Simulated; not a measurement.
# Charge states of Fe_Mg in MgO

Fe on a Mg site (Fe_Mg) in MgO (Fm3̄m), in a supercell of 54 atoms. The total energies were computed with r²SCAN. Formation energies are given with chemical potentials of the pure elements. For Mg that is the Mg-rich limit. Other conditions shift all charge states alike, by an amount that depends on the compounds of Fe too. Each straight piece belongs to one charge state, whose charge is the slope; dots mark the transition levels.

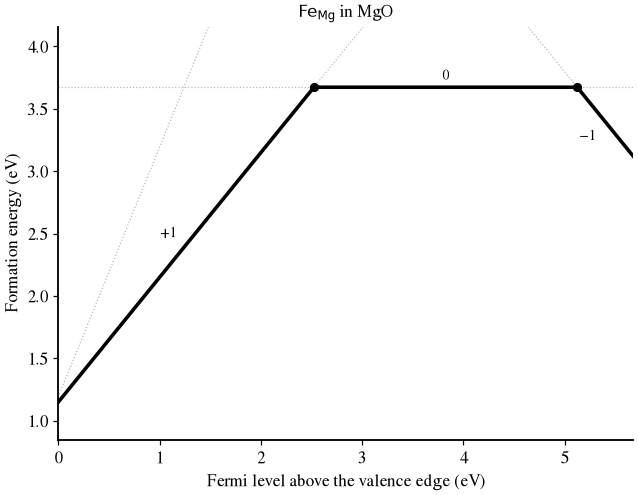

From the valence edge to the conduction edge the lowest charge state goes +1 → 0 → −1. The transition levels are ε(+1/0) = 2.52 eV and ε(0/−1) = 5.12 eV, counted from the valence edge. ε(+2/+1) lies less than 0.2 eV outside the gap, too little to rule it out inside.

| charge state | formation energy at the valence edge (eV) | at the conduction edge (eV) |
| --- | --- | --- |
| +2 | 1.19 | 12.55 |
| +1 | 1.15 | 6.83 |
| 0 | 3.67 | 3.67 |
| −1 | 8.80 | 3.12 |

Charge states from +2 to −1 were run. The corrections for finite cell size reach 1.32 eV. The gap is 5.68 eV in r²SCAN, as a rule still less than the measured one. The chemical potential of Fe is that of the pure element; where a compound with the host's elements holds it more firmly, the true limit is lower, which raises all these energies alike and leaves the levels alone.

Measured cost of this study's runs, whether or not they are used above, all on 8 threads of Arm Neoverse N1, shared host:

| run | level | formula | atoms | charge | k-mesh | cutoff | runs | wall time |
| --- | --- | --- | --- | --- | --- | --- | --- | --- |
| relaxation of atoms | r2SCAN, spin-polarised | Mg26FeO27 | 54 | -1 to +2 | 1×1×1 | 500 eV | 9 | 1.7 to 11 min each |
| relaxation of atoms | r2SCAN | Mg26FeO27 | 54 | 0 to +2 | 1×1×1 | 500 eV | 2 | 52 s to 3 min each |
| SCF and bands | r2SCAN | MgO | 2 | 0 | 3×3×3 to 6×6×6 | 500 eV | 2 | 1.1 to 1.2 s each |
| SCF and fields at the nuclei, from a saved state | r2SCAN, spin-polarised | Mg26FeO27 | 54 | -1 to +2 | 2×2×2 | 500 eV | 9 | 2.1 to 4.3 min each |
| SCF, from a saved state | r2SCAN | Mg26FeO27 | 54 | 0 to +2 | 2×2×2 | 500 eV | 10 | 55 to 66 s each |
| place-levels (post-processing) | r2SCAN | Mg26FeO27 | 54 | 0 | – | – | 1 | 1.9 s |

Each time is that of one step. Some steps read the files of earlier runs, which need not all be listed here.
